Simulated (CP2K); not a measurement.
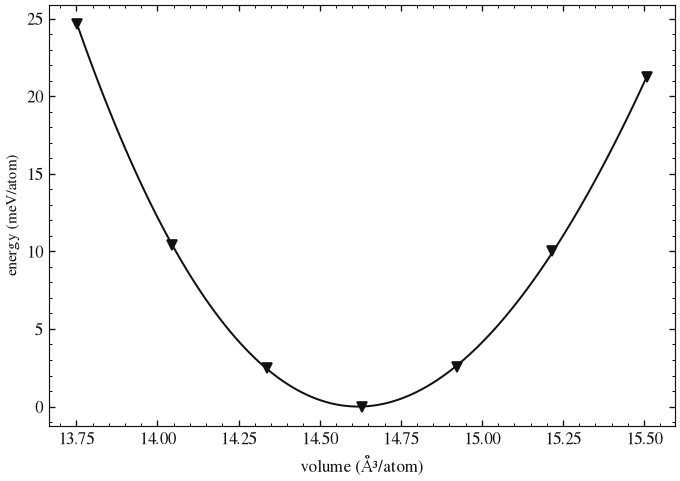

The picture above shows the energy against volume for TiSi, space group Cmmm (No. 65).

Starting cell:
```yaml
crystal:
  lattice:
    - [2.78977, 0.00000, 0.00000]
    - [-0.42506, 2.75720, 0.00000]
    - [0.00000, 0.00000, 3.80393]
  atoms:
    - { symbol: Ti, position: [0.50000, 0.50000, 0.00000] }
    - { symbol: Si, position: [0.00000, 0.00000, 0.50000] }
```

Method: DFT in Gaussian orbitals with a plane-wave density, no spin polarisation; energies at scaled volumes of the given cell, shape and fractions fixed, counted from the fit's minimum, third-order Birch-Murnaghan fit (CP2K 2026.2). Level: PBE.

k mesh 10×10×7; occupations Fermi–Dirac; smearing width 0.05 eV; potentials GTH PBE with UZH TZVP basis; density cutoff 6123 eV; program settings ngrids 5, basis sets Ti TZVP-MOLOPT-PBE-GTH-q12, basis sets Si TZVP-MOLOPT-PBE-GTH-q4, cutoff ry 450 Ry, rel cutoff ry 60 Ry.

From this curve and the settings, what does the calculation give for the pressure at the same points?

The pressure falls from 9.57 GPa at volume 13.75 Å³/atom to −7.18 GPa at 15.51 Å³/atom, and changes sign near 14.62 Å³/atom.

```
volume (Å³/atom)  pressure (GPa)
           13.75            9.57
           14.04            6.06
           14.34            2.85
           14.63           -0.05
           14.92           -2.68
           15.22           -5.05
           15.51           -7.18
```

Keep in mind: shape and atomic fractions are frozen while scaling, which makes layered, chain and framework solids too stiff.

Run time: the PBE equation of state behind this (2 atoms in its input) took 10 min of wall time on one thread of Arm Neoverse V1. The host was shared with other jobs.
